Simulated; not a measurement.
# SrBiClO₂: absorption of a single sheet

A sheet of SrBiClO₂, a = 4.000 Å in the plane. Its cell was built from a single layer of BaBiClO₂, with all Ba replaced by Sr. The run used PBEsol, from independent transitions between the bands, on a mesh of 20 × 20 × 1 k-points, with Gaussian lines of 0.17 eV full width. The curve is for a free sheet in a vacuum, with light falling on it at a right angle.

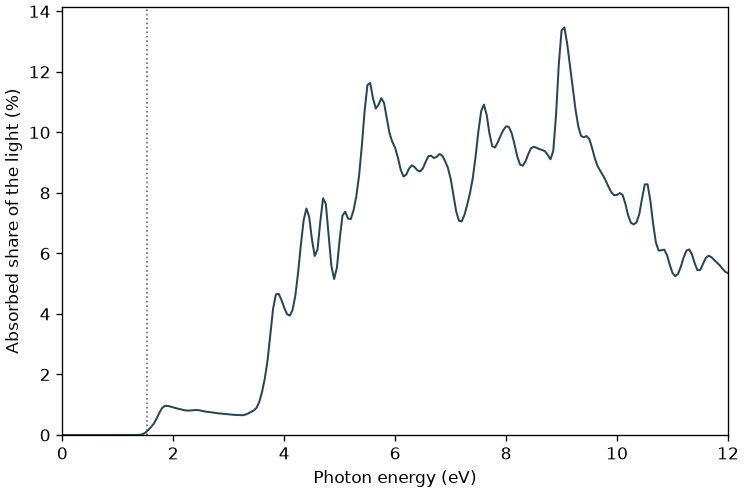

The dotted line marks the smallest vertical gap on the mesh, 1.53 eV. In the range drawn absorption is strongest at 9.1 eV, where the sheet takes up 13.5 % of the light. The first maximum lies at 1.9 eV with 1.0 %. At 3 eV it absorbs 0.7 %.

Weak waves in the curves can still stem from the k-mesh. The attraction between electron and hole, which binds excitons especially strongly in sheets, is left out. Local fields are left out too. The smallest gap of all, 1.05 eV on the mesh, is indirect; the weak absorption that sets in there needs phonons and is missing here. Two errors of the gap work against each other: PBEsol as a rule makes it too small, and leaving out spin–orbit coupling, which is sizeable for Bi, as a rule makes it too large. Whether the sheet is stable in this form isn't tested.

Unless a measurement is named, the values are calculated.

Run time: 2.7 min on 4 threads of AMD EPYC 9R45 (Zen 5), shared host (SCF and optical response, PBEsol, SrBiClO2, 5 atoms, k-mesh 15×15×1, cutoff 420 eV, dense mesh 20×20×1).
